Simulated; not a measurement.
# Fluorite-type ScH2, an end member of the LuH2–ScH2 series (96 atoms): cost and accuracy of settings, part 3 of 3

Aim: see how far forces, energy and pressure of fluorite-type ScH2, an end member of the LuH2–ScH2 series (96 atoms) move when the settings change, and what each change costs. A setting counts as converged where the r.m.s. difference of forces stays under 1 % of the r.m.s. force.

Kohn-Sham DFT, PBE, PAW (set soft_2), plane waves.

So far. Step 8 (Functional PBEsol): Forces differ from the reference by 2.0 meV/Å r.m.s., 1.4 % of their size; the pressure by -3.0 GPa. Step 9 (Other settings): Forces differ from the reference by 43 meV/Å r.m.s., 31 % of their size; the pressure by +0.48 GPa. The model changes along with numerical settings, so these numbers mix the two.

## Step 11: The reference in detail

With the settings judged, the reference run is read for its physics.

Length of the force by element:

| element | coordination | atoms | mean length of the force (eV/Å) | spread | least | most |
| --- | --- | --- | --- | --- | --- | --- |
| H | all | 64 | 0.152 | 0.058 | 0.0723 | 0.368 |
| Sc | all | 32 | 0.310 | 0.131 | 0.0805 | 0.713 |

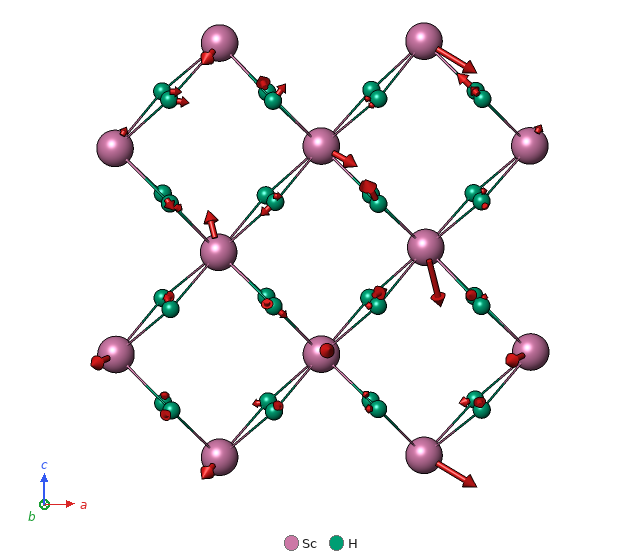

Forces as arrows; the longest in the cell is 0.713 eV/Å. Drawn is a slice 4 Å thick, seen along the normal of the ac plane.

Intrinsic-atomic-orbital charges by element:

| element | coordination | atoms | mean charge (e) | spread | least | most |
| --- | --- | --- | --- | --- | --- | --- |
| H | all | 64 | -0.271 | 0.0022 | -0.276 | -0.266 |
| Sc | all | 32 | 0.542 | 0.0043 | 0.533 | 0.549 |

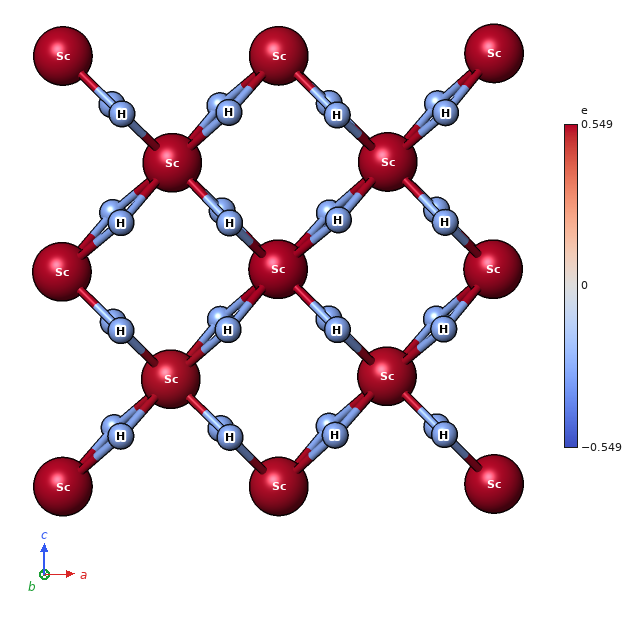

Atoms coloured by intrinsic-atomic-orbital charge. Drawn is a slice 4 Å thick, seen along the normal of the ac plane.

States in the cell by windows of 1 eV, zero at the Fermi level; the larger projections on atomic orbitals stand beside the total:

| from (eV) | to (eV) | total | Sc d | H s | Sc s |
| --- | --- | --- | --- | --- | --- |
| -18 | -9 | 0.0 | 0.0 | 0.0 | 0.0 |
| -9 | -8 | 3.1 | 0.0 | 1.4 | 1.6 |
| -8 | -7 | 5.5 | 0.1 | 2.8 | 2.4 |
| -7 | -6 | 18.5 | 2.4 | 10.4 | 5.2 |
| -6 | -5 | 28.0 | 6.7 | 17.4 | 3.2 |
| -5 | -4 | 51.0 | 16.3 | 33.2 | 0.2 |
| -4 | -3 | 15.2 | 6.5 | 8.5 | 0.1 |
| -3 | -2 | 4.9 | 2.1 | 2.7 | 0.0 |
| -2 | -1 | 7.1 | 5.7 | 0.9 | 0.4 |
| -1 | 0 | 26.4 | 24.1 | 0.5 | 0.5 |
| 0 | 1 | 23.3 | 21.6 | 0.4 | 0.3 |
| 1 | 2 | 46.8 | 45.7 | 0.2 | 0.2 |

The stored curve holds about 160 of the 416 electrons; the rest, give or take the few that broadening carries across the Fermi level, lie in deeper levels below its range.

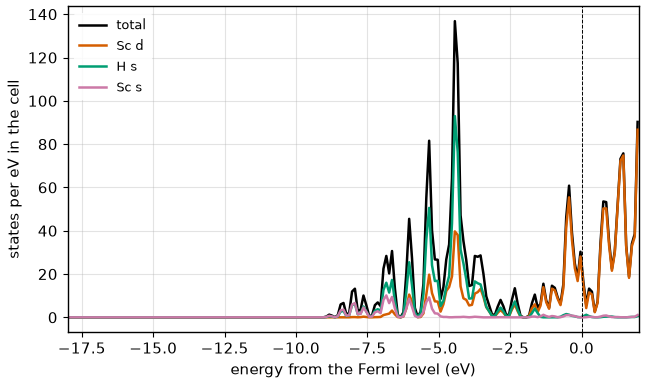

Total and projected density of states, with the broadening of the input.

The levels nearest the highest filled one (over half full), pooled over k-points and spins:

| level less the highest filled one (eV) | occupation |
| --- | --- |
| -0.012 | 1.34 |
| -0.0095 | 1.29 |
| -0.0075 | 1.24 |
| -0.0054 | 1.20 |
| -0.0039 | 1.17 |
| 0 | 1.08 |
| 0.0074 | 0.912 |
| 0.0103 | 0.848 |
| 0.0125 | 0.798 |
| 0.164 | 0 |
| 0.269 | 0 |
| 0.279 | 0 |

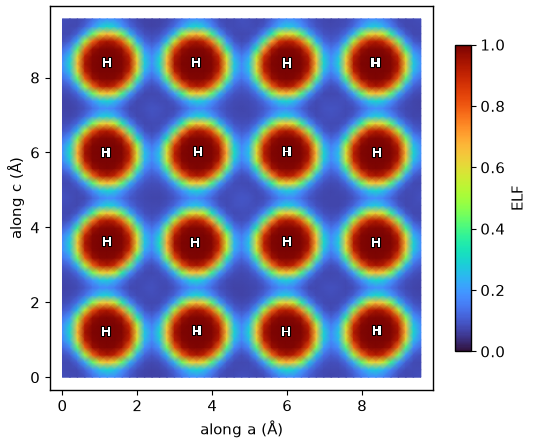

ELF in the ac plane at fractional y = 0.122, with atoms of H within 0.2 Å of it. It is the smooth field of the valence electrons, not physical close to the nuclei.

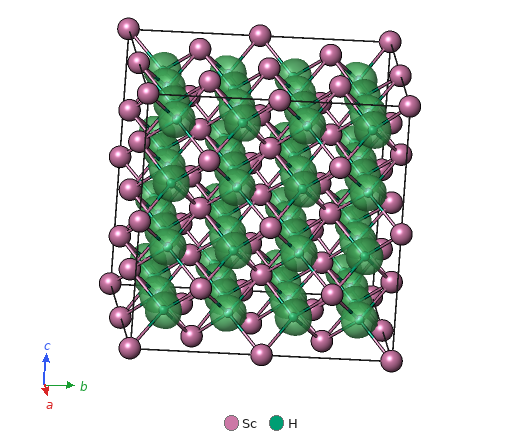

Surface of ELF = 0.85.

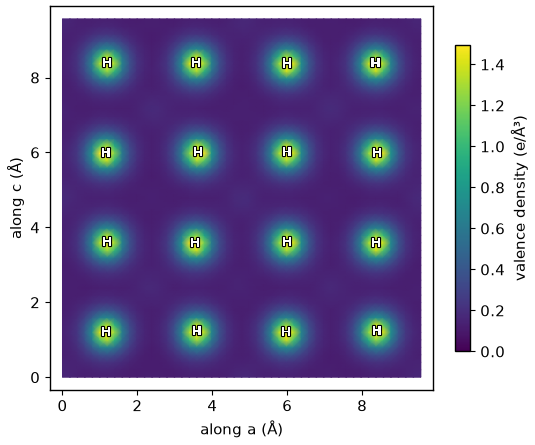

Valence density in the ac plane at fractional y = 0.122, with atoms of H within 0.2 Å of it. It is the smooth field of the valence electrons, not physical close to the nuclei.

Mean intrinsic-atomic-orbital charges: H -0.27, Sc +0.54 e. Within 0.4 eV of the Fermi level the largest share is Sc d (96 % of the projected weight).

## Step 12: Local order

Bonds and neighbours are counted at the geometry of the runs.

Density 2.85 g/cm³, 9.120 Å³ an atom.

g(r), total and by pair (bins of 0.2 Å):

| r (Å) | total | H-H | H-Sc | Sc-Sc |
| --- | --- | --- | --- | --- |
| 1.90 | 0.04 | 0.00 | 0.09 | 0.00 |
| 2.10 | 4.46 | 0.00 | 10.05 | 0.00 |
| 2.30 | 1.55 | 3.49 | 0.00 | 0.00 |
| 2.50 | 0.98 | 2.22 | 0.00 | 0.00 |
| 2.70 | 0.00 | 0.00 | 0.00 | 0.00 |
| 2.90 | 0.00 | 0.00 | 0.00 | 0.00 |
| 3.10 | 0.00 | 0.00 | 0.00 | 0.00 |
| 3.30 | 2.78 | 4.16 | 0.00 | 8.35 |
| 3.50 | 1.03 | 1.55 | 0.00 | 3.07 |
| 3.70 | 0.00 | 0.00 | 0.00 | 0.00 |
| 3.90 | 3.34 | 0.00 | 7.52 | 0.00 |
| 4.10 | 1.47 | 2.51 | 0.80 | 0.00 |
| 4.30 | 0.01 | 0.03 | 0.00 | 0.00 |
| 4.50 | 0.00 | 0.00 | 0.00 | 0.00 |
| 4.70 | 0.69 | 1.01 | 0.00 | 2.12 |
| 4.90 | 0.27 | 0.42 | 0.00 | 0.73 |
| 5.10 | 0.75 | 0.00 | 1.69 | 0.00 |
| 5.30 | 3.37 | 4.45 | 3.12 | 0.00 |
| 5.50 | 0.05 | 0.12 | 0.00 | 0.00 |
| 5.70 | 0.05 | 0.08 | 0.00 | 0.14 |
| 5.90 | 2.49 | 3.73 | 0.00 | 7.45 |
| 6.10 | 0.65 | 0.00 | 1.46 | 0.00 |
| 6.30 | 1.36 | 0.00 | 3.06 | 0.00 |
| 6.50 | 0.00 | 0.00 | 0.00 | 0.00 |
| 6.70 | 0.87 | 1.30 | 0.00 | 2.62 |
| 6.90 | 0.09 | 0.13 | 0.01 | 0.23 |
| 7.10 | 3.47 | 2.61 | 5.21 | 0.00 |
| 7.30 | 0.25 | 0.56 | 0.00 | 0.00 |

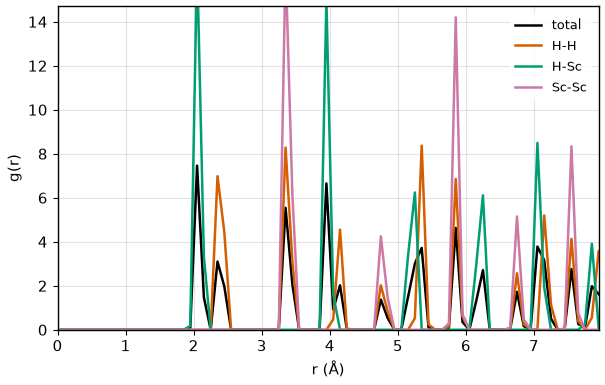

Pair distribution functions, with peaks cut at 14.

Bonds by pair of elements; cutoffs follow the first minimum of g(r), held within bounds set by covalent radii, and pairs that aren't listed don't count as bonded (cutoffs were set anew for this text, so counts can differ from the run's own analysis):

| pair A-B | cutoff (Å) | bonds | mean length (Å) | spread (Å) | shortest (Å) | B about A | A about B |
| --- | --- | --- | --- | --- | --- | --- | --- |
| H-Sc | 2.52 | 256 | 2.07 | 0.027 | 1.98 | 4 | 8 |

How many atoms have how many bonded neighbours:

| element | mean | 4 | 8 |
| --- | --- | --- | --- |
| H | 4 | 64 | 0 |
| Sc | 8 | 0 | 32 |

First main peaks of g(r), for some of the pairs, lie near 2.39 Å (H-H), 2.07 Å (H-Sc) and 3.38 Å (Sc-Sc). By these cutoffs all H atoms have 4 and all Sc atoms have 8 bonded neighbours.

A closer look about Sc94, which bears the longest force: 13 atoms, nearest first, numbered in the order of the input, with positions taken from that point.

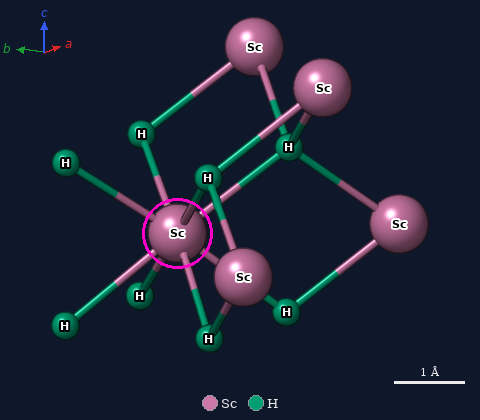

The atoms of the table, within 3.4 Å (arrows a, b, c point along x, y, z); some may hide others; the central atom is ringed.

| atom | x | y | z | distance (Å) | bonds | intrinsic-atomic-orbital charge (e) | Fx | Fy | Fz (eV/Å) |
| --- | --- | --- | --- | --- | --- | --- | --- | --- | --- |
| Sc94 | 0.00 | 0.00 | 0.00 | 0.00 | 8 | 0.53 | 0.172 | 0.300 | -0.624 |
| H86 | -1.17 | -1.13 | 1.11 | 1.97 | 4 | -0.27 | -0.149 | -0.202 | 0.269 |
| H93 | -1.18 | 1.19 | 1.12 | 2.02 | 4 | -0.27 | -0.066 | 0.205 | 0.112 |
| H90 | 1.20 | -1.18 | 1.16 | 2.05 | 4 | -0.27 | 0.032 | 0.050 | -0.045 |
| H95 | 1.19 | 1.22 | 1.14 | 2.05 | 4 | -0.27 | 0.086 | -0.003 | 0.017 |
| H84 | -1.19 | -1.16 | -1.24 | 2.07 | 4 | -0.27 | -0.079 | -0.029 | 0.003 |
| H80 | 1.20 | -1.14 | -1.26 | 2.08 | 4 | -0.27 | 0.025 | -0.002 | 0.072 |
| H77 | -1.22 | 1.18 | -1.26 | 2.11 | 4 | -0.27 | 0.183 | 0.184 | 0.066 |
| H75 | 1.21 | 1.26 | -1.24 | 2.14 | 4 | -0.27 | -0.049 | -0.154 | 0.025 |
| Sc91 | 0.04 | -2.36 | 2.34 | 3.32 | 8 | 0.54 | -0.187 | -0.040 | -0.021 |
| Sc37 | 2.38 | -2.35 | -0.05 | 3.34 | 8 | 0.54 | 0.278 | -0.028 | -0.091 |
| Sc40 | 2.40 | 0.03 | 2.33 | 3.35 | 8 | 0.54 | 0.061 | 0.036 | 0.105 |
| Sc85 | -2.40 | -2.36 | -0.03 | 3.36 | 8 | 0.55 | 0.299 | -0.035 | -0.216 |

The column of bonds counts only the pairs H-Sc within 2.52 Å; other neighbours, such as metal atoms beside each other in a compound, aren't counted, and periodic images can show an atom twice.

## Step 13: What came out

```
free energy per atom        : -723.1940 eV/atom
density                     : 2.851 g/cm³
pressure                    : -0.5238 GPa
r.m.s. force component      : 0.1358 eV/Å
wall time of the 8 DFT runs : 22 min
```

In words: Tightening the reference moves its forces by 0.014 % with the preset high at the same cutoff, within the tolerance. No finished run tests a higher cutoff or a denser k-mesh on its own, so convergence there is open, and in a cell without a clear gap sampling can be the largest error. Of the other numerical variants, cutoff 250 eV (4.8 %) and Γ point alone (53 %) lie over 1 %. Among the changes of functional, dispersion, potentials or spin set against this reference that can be judged, functional PBEsol moves the forces most, by 2.0 meV/Å r.m.s. (1.4 %). Left aside here: hamiltonian.hubbard.double_counting = "amf", hamiltonian.hubbard.sites = [{"species": "Sc", "l": "d", "u_eff": 1.0}] and kpoints.mp_grid.shift = [0.5, 0.5, 0.5] (43 meV/Å).

24 levels are partly filled, by over 2 % (on the run's k-points): no clear gap opens at this level. By these cutoffs all H atoms have 4 and all Sc atoms have 8 bonded neighbours.

**Limits.** The geometry was built by rule, was displaced at random and isn't relaxed at this level: its force components are 0.14 eV/Å r.m.s.

Measured cost of this study's runs, whether or not they are used above (ScH2, 96 atoms), all on 4 threads of Arm Neoverse N1, shared host:

| run | level | k-mesh | cutoff | runs | wall time |
| --- | --- | --- | --- | --- | --- |
| SCF and DOS | PBE | 2×2×2 | 420 eV | 2 | 2.6 min each |
| SCF and DOS (altered settings) | PBE | 1×1×1 | 420 eV | 1 | 15 s |
| SCF and DOS | PBE | 2×2×2 | 800 eV | 1 | 7.6 min |
| SCF and DOS | revPBE | 2×2×2 | 420 eV | 1 | 2.5 min |
| SCF and DOS (altered settings) | PBE | 2×2×2 | 250 eV | 1 | 76 s |
| SCF and DOS | PBEsol | 2×2×2 | 420 eV | 1 | 2.4 min |
| SCF and DOS (altered settings) | PBE+U | 2×2×2 | 420 eV | 1 | 3.2 min |

[Logs are printed without paths, hosts, clocks, repeated set-up lines and the standing remarks that a program may print on its own settings, such as how far it seeks lower states.]

[Hosts, paths, dates, database ids (printed as entryN), source tags and the programs' standing remarks are cut or masked in the printed files.]
